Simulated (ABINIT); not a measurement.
# KI: electron bands

KI, cubic, space group Pm3̄m (No. 221); a = 4.291 Å. These bands were taken from an LDA calculation by ABINIT (a plane-wave cutoff of 871 eV). Dots are the computed points. Zero is the top of the valence band.

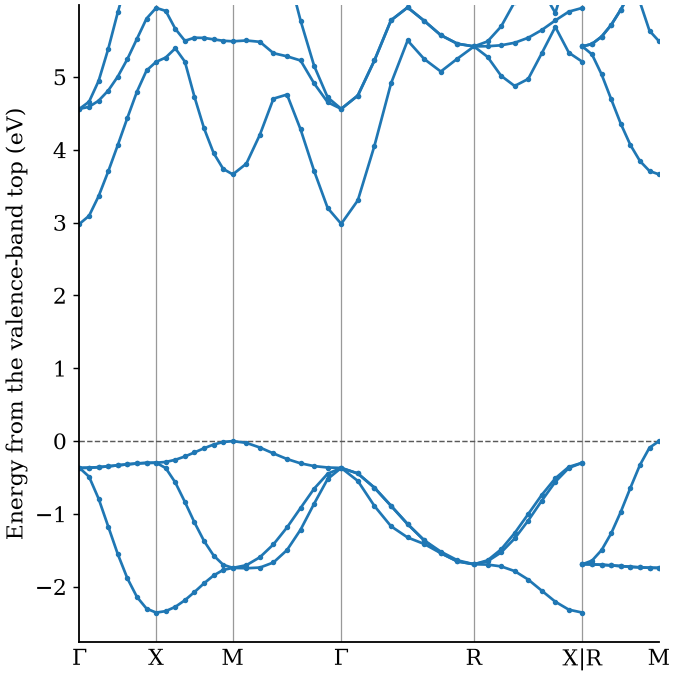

Along this path the valence-band top lies at M and the conduction-band bottom at Γ. That makes an indirect gap of 2.98 eV. Vertical transitions start at 3.35 eV, at Γ. The top valence bands (3 of them) reach down to −2.4 eV. Gaps from LDA tend to fall short of measured ones, often by a third or more. No spin–orbit coupling is included, which for I changes the bands noticeably. KI normally takes another structure (Fm3̄m).

Measured cost of this study's runs, whether or not they are used above (ABINIT, LDA, KI, 2 atoms, cutoff 32 Ha), all on 4 MPI ranks of Arm Neoverse V2, shared host:

| run | k-mesh | wall time |
| --- | --- | --- |
| SCF | 6×6×6 | 9.8 s |
| bands | – | 19 s |

Each time is that of one step. Some steps read the files of earlier runs, which need not all be listed here.
